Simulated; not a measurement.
# Unstable phonons of TlBr

TlBr (space group Pm3̄m, No. 221), a = 4.052 Å. The phonons were computed with PBE from force constants that density-functional perturbation theory gave on 4 × 4 × 4 wavevectors, at the computed lattice constants.

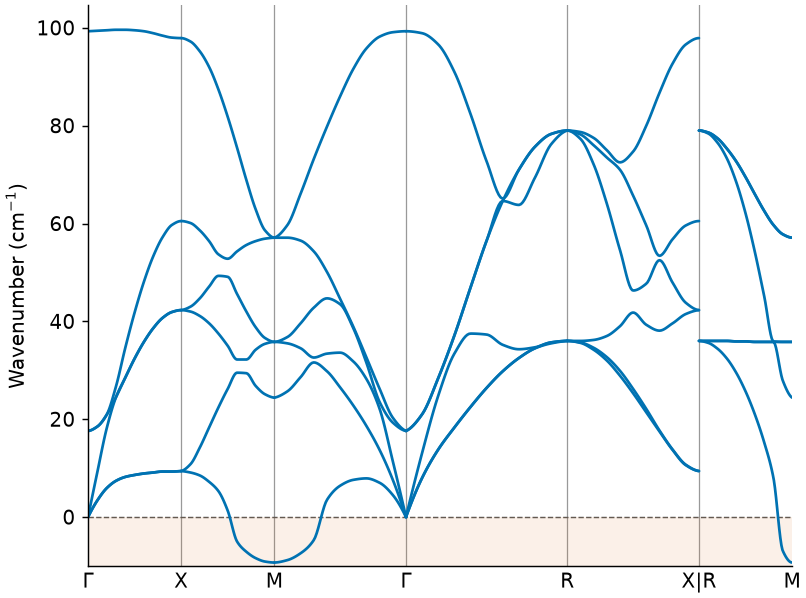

Imaginary frequencies are drawn below zero, as usual. One branch dips below zero; the softest mode has 9.3i cm⁻¹, at M. A static lattice of this kind isn't a minimum of the energy with PBE: displacing the atoms along the softest mode lowers it. In it Tl has 100 % of the kinetic energy. So small an imaginary frequency can change sign with the volume or the settings. Whether the structure survives at higher temperature isn't settled by this: that takes anharmonic calculations.

The lowest polar modes of TlBr at the zone centre depend strongly on volume, functional and k-points, so their values here are no measure of the real ones.

Run time: 5.7 min on 4 threads of Arm Neoverse V1, shared host (DFPT phonons, PBE, TlBr, 2 atoms, k-mesh 12×12×12, cutoff 420 eV, q-mesh 4×4×4).
